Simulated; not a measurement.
Run report: C2HAlF, geometry relaxation

System: C2HAlF, multiplicity 2.
Method: UKS PBE0-D4/def2-TZVP.

Figures and captions count atoms from 1; the log counts them from 0 in places.

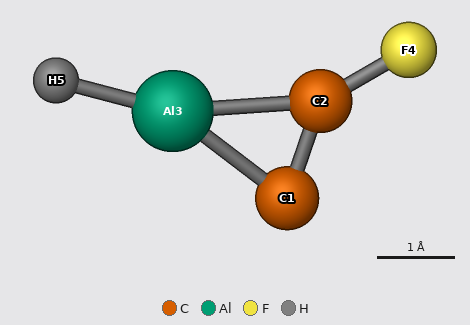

The starting structure (ball-and-stick view, seen at a tilt; atoms are numbered from 1 in the order of the input). Sticks mark near contacts.

Input file
```yaml
crystal:
  periodic: [false, false, false]
  atoms:
    - {symbol: C, position_ang: [-1.132252, -0.528584, -0.345708]}
    - {symbol: C, position_ang: [-0.094016, -0.806503, 0.465777]}
    - {symbol: Al, position_ang: [0.153983, 0.866663, -0.468353]}
    - {symbol: F, position_ang: [0.277878, -1.760935, 1.310829]}
    - {symbol: H, position_ang: [0.794405, 2.229358, -0.962544]}
basis:
  gaussian: {orbitals: def2-TZVP}
magnetization: {spin_polarized: true, initial_magnetization: 1}
hamiltonian: {xc: pbe0, dispersion: d4}
relax: {f_tol: 0.005, max_steps: 200}
```

Run as:
```bash
dft run in.yaml --threads 2 --pin off --events-out ev --progress --plain --max-ram 4352MiB
```

What the program printed
```
Functional definition: PBE0
  name "PBE0"
  cite "Adamo & Barone, J. Chem. Phys. 110, 6158 (1999) doi:10.1063/1.478522"
  cite "Perdew, Burke & Ernzerhof, Phys. Rev. Lett. 77, 3865 (1996) doi:10.1103/PhysRevLett.77.3865"
  parent pbe
  parameter a = 0.25
  parameter kappa = 0.804
  parameter beta = 0.06672455060314922
  exchange = (1 - a)*pbe_x(kappa = kappa, mu = beta*pi^2/3) + a*exact_x
  correlation = pbe_c(beta = beta)
839 factors; their error is unknown
mean field evaluation 1: about -11387.4794 eV, gradient 3.4e1 eV
mean field evaluation 2: about -11363.7446 eV, gradient 6.5e1 eV
mean field evaluation 4: about -11393.5217 eV, gradient 3.1e0 eV
mean field evaluation 8: about -11393.5676 eV, gradient 2.2e-1 eV
mean field evaluation 16: about -11393.5978 eV, gradient 3.1e-3 eV
mean field -11393.59782345 eV, -418.7069971540 hartree, gradient 7.4e-5 eV, S^2 0.757205; 0 other end points of the search recorded, 0 dependent functions left out
the calculation of the forces begins
reference -11393.59785172 eV, -418.7069981927 hartree; 18, 17 occupied and 118, 119 virtual orbitals, 839 factors
relax step   1: F+E_penalty+E_count = -11393.66827600 eV  Δ(F+E_penalty+E_count) = +0.000e0 eV  max|allowed force component| = 8.707e-1 eV/Å  Δτ_max = 0.0000 Å  (35 SCF iters, accepted)
these checks for a lower state are left out or cut short: starts, cluster_reference, orbital_swaps, neighbouring_geometries, increment
839 factors; their error is unknown
mean field -11393.61929520 eV, -418.7077862262 hartree, gradient 1.5e-5 eV, S^2 0.757134; 0 other end points of the search recorded, 0 dependent functions left out
the calculation of the forces begins
reference -11393.61932352 eV, -418.7077872668 hartree; 18, 17 occupied and 118, 119 virtual orbitals, 839 factors
relax step   2: F+E_penalty+E_count = -11393.68995329 eV  Δ(F+E_penalty+E_count) = -2.168e-2 eV  max|allowed force component| = 3.266e-1 eV/Å  Δτ_max = 0.0203 Å  (41 SCF iters, accepted)
these checks for a lower state are left out or cut short: starts, cluster_reference, orbital_swaps, neighbouring_geometries, increment
839 factors; their error is unknown
mean field evaluation 32: about -11393.6235 eV, gradient 8.5e-5 eV
mean field -11393.62347912 eV, -418.7079399823 hartree, gradient 2.6e-5 eV, S^2 0.757082; 0 other end points of the search recorded, 0 dependent functions left out
the calculation of the forces begins
reference -11393.62350743 eV, -418.7079410226 hartree; 18, 17 occupied and 118, 119 virtual orbitals, 839 factors
relax step   3: F+E_penalty+E_count = -11393.69427259 eV  Δ(F+E_penalty+E_count) = -4.319e-3 eV  max|allowed force component| = 5.736e-2 eV/Å  Δτ_max = 0.0104 Å  (39 SCF iters, accepted)
these checks for a lower state are left out or cut short: starts, cluster_reference, orbital_swaps, neighbouring_geometries, increment
839 factors; their error is unknown
mean field -11393.62358849 eV, -418.7079440017 hartree, gradient 2.1e-5 eV, S^2 0.757069; 0 other end points of the search recorded, 0 dependent functions left out
the calculation of the forces begins
reference -11393.62361679 eV, -418.7079450417 hartree; 18, 17 occupied and 118, 119 virtual orbitals, 839 factors
relax step   4: F+E_penalty+E_count = -11393.69437901 eV  Δ(F+E_penalty+E_count) = -1.064e-4 eV  max|allowed force component| = 3.715e-2 eV/Å  Δτ_max = 0.0014 Å  (31 SCF iters, accepted)
these checks for a lower state are left out or cut short: starts, cluster_reference, orbital_swaps, neighbouring_geometries, increment
839 factors; their error is unknown
mean field -11393.62370596 eV, -418.7079483186 hartree, gradient 2.6e-5 eV, S^2 0.757036; 0 other end points of the search recorded, 0 dependent functions left out
the calculation of the forces begins
reference -11393.62373425 eV, -418.7079493582 hartree; 18, 17 occupied and 118, 119 virtual orbitals, 839 factors
relax step   5: F+E_penalty+E_count = -11393.69448821 eV  Δ(F+E_penalty+E_count) = -1.092e-4 eV  max|allowed force component| = 2.936e-3 eV/Å  Δτ_max = 0.0041 Å  (41 SCF iters, accepted)
839 factors; their error is unknown
mean field evaluation 64: about -11393.6237 eV, gradient 5.2e-3 eV
```

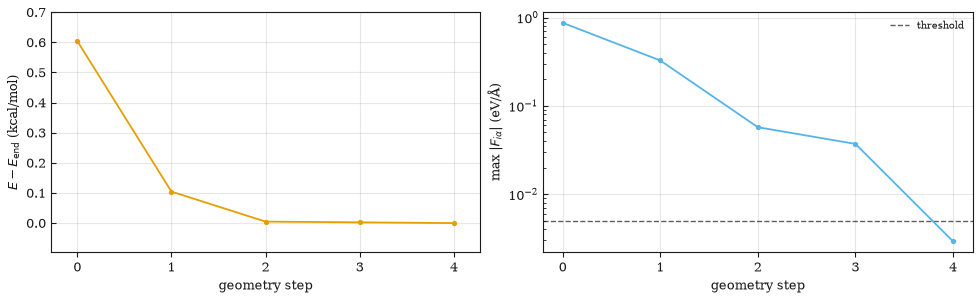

Progress of the relaxation, step by step (the first geometry is step 0 here and step 1 in the log).

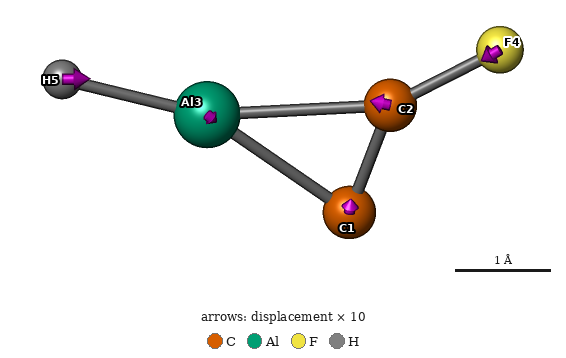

The starting structure with the displacements as pink arrows, magnified 10 times (ball-and-stick view, seen at a tilt). The two geometries are laid on each other by the best rigid fit. The atom that moves furthest after the best rigid fit is H5 (0.031 Å). By element the largest moves are H 0.031 Å, F 0.025 Å, C 0.023 Å, Al 0.014 Å. Distances before and after: C2–Al3 1.932 → 1.900 Å, C1–Al3 1.902 → 1.879 Å, C1–C2 1.347 → 1.329 Å, Al3–H5 1.585 → 1.568 Å. Over 4 geometry steps the energy falls by 0.60 kcal/mol. Largest force component: 0.87 eV/Å at the start, 0.0029 eV/Å at the end. (Atoms are counted from 1 in the order of the input.)

```
mean field -11393.62370596 eV, -418.7079483185 hartree, gradient 6.2e-5 eV, S^2 0.757036; 1 other end points of the search recorded, 0 dependent functions left out
the calculation of the forces begins
reference -11393.62373425 eV, -418.7079493582 hartree; 18, 17 occupied and 118, 119 virtual orbitals, 839 factors
Total energy: -11393.69451650 eV, -418.7105505578 hartree
Atom 0 at    -1.117819    -0.528911    -0.336713 Å, force    -0.001536     0.002936    -0.002906 eV/Å
Atom 1 at    -0.085079    -0.786691     0.458344 Å, force     0.001173     0.000563     0.000629 eV/Å
Atom 2 at     0.143921     0.856781    -0.468064 Å, force    -0.000663    -0.001247     0.000344 eV/Å
Atom 3 at     0.269314    -1.743997     1.294649 Å, force     0.001633    -0.000812     0.001375 eV/Å
Atom 4 at     0.789662     2.202818    -0.948215 Å, force    -0.000607    -0.001440     0.000558 eV/Å
Dipole moment:     0.334957     0.548487    -0.151989 e Å
```

Trajectory as extended XYZ (Å, eV, eV/Å), 5 frames, from step=1 to step=5
```
5
Properties=species:S:1:pos:R:3:forces:R:3 step=1 energy=-11393.66828
C    -1.1323   -0.5286   -0.3457    0.8707  -0.1014   0.5952
C    -0.0940   -0.8065    0.4658   -0.3804   0.4452  -0.5198
Al    0.1540    0.8667   -0.4684   -0.1711  -0.4125   0.1634
F     0.2779   -1.7609    1.3108   -0.2351   0.2698  -0.3180
H     0.7944    2.2294   -0.9625   -0.0841  -0.2011   0.0793
5
Properties=species:S:1:pos:R:3:forces:R:3 step=2 energy=-11393.68995
C    -1.1242   -0.5291   -0.3405    0.3266   0.0193   0.1861
C    -0.0916   -0.7958    0.4604   -0.0768   0.2179  -0.1880
Al    0.1520    0.8620   -0.4666   -0.1458  -0.2874   0.0978
F     0.2741   -1.7488    1.3006   -0.0962   0.0794  -0.1100
H     0.7897    2.2116   -0.9539   -0.0079  -0.0292   0.0141
5
Properties=species:S:1:pos:R:3:forces:R:3 step=3 energy=-11393.69427
C    -1.1185   -0.5273   -0.3382   -0.0269  -0.0042  -0.0137
C    -0.0885   -0.7885    0.4575    0.0574   0.0223   0.0205
Al    0.1481    0.8555   -0.4647   -0.0166   0.0048  -0.0133
F     0.2714   -1.7422    1.2947   -0.0186  -0.0238   0.0040
H     0.7876    2.2026   -0.9493    0.0048   0.0009   0.0023
5
Properties=species:S:1:pos:R:3:forces:R:3 step=4 energy=-11393.69438
C    -1.1182   -0.5275   -0.3379   -0.0164  -0.0073  -0.0052
C    -0.0875   -0.7881    0.4578    0.0371   0.0182   0.0108
Al    0.1470    0.8558   -0.4656   -0.0109   0.0037  -0.0090
F     0.2707   -1.7429    1.2948   -0.0141  -0.0159   0.0018
H     0.7879    2.2026   -0.9491    0.0042   0.0014   0.0017
5
Properties=species:S:1:pos:R:3:forces:R:3 step=5 energy=-11393.69449
C    -1.1178   -0.5289   -0.3367   -0.0015   0.0029  -0.0029
C    -0.0851   -0.7867    0.4583    0.0012   0.0006   0.0006
Al    0.1439    0.8568   -0.4681   -0.0007  -0.0012   0.0003
F     0.2693   -1.7440    1.2946    0.0016  -0.0008   0.0014
H     0.7897    2.2028   -0.9482   -0.0006  -0.0014   0.0006
```

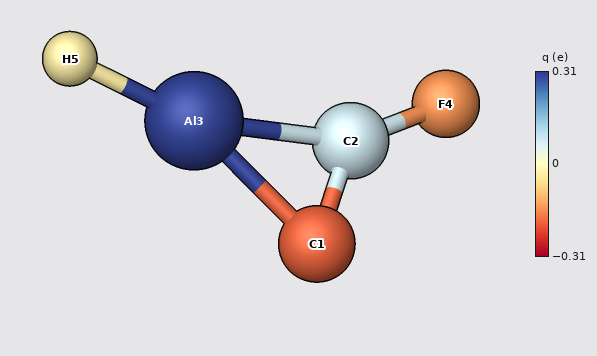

Mulliken charges, as the colour of each atom (ball-and-stick view, seen at a tilt; atoms are numbered from 1 in the order of the input). By element: C −0.19 to +0.08, Al +0.29, F −0.15 and H −0.03 e.

Results in brief

| quantity | value |
| --- | --- |
| outcome | converged |
| total energy | −11393.6945 eV |
| mean-field energy | −11393.6237 eV |
| dispersion energy | −0.0708 eV |
| ⟨S²⟩ | 0.757 |
| SCF solution under orbital rotations | stable |
| largest force (length of the vector) at the end | 0.004 eV/Å |
| dipole moment | 3.17 D |
| hardware | 2 threads of Arm Neoverse V1, 23 GiB of memory available, shared host |
| wall time | 22 s (CPU time 42 s) |
| peak memory | 0.27 GiB |
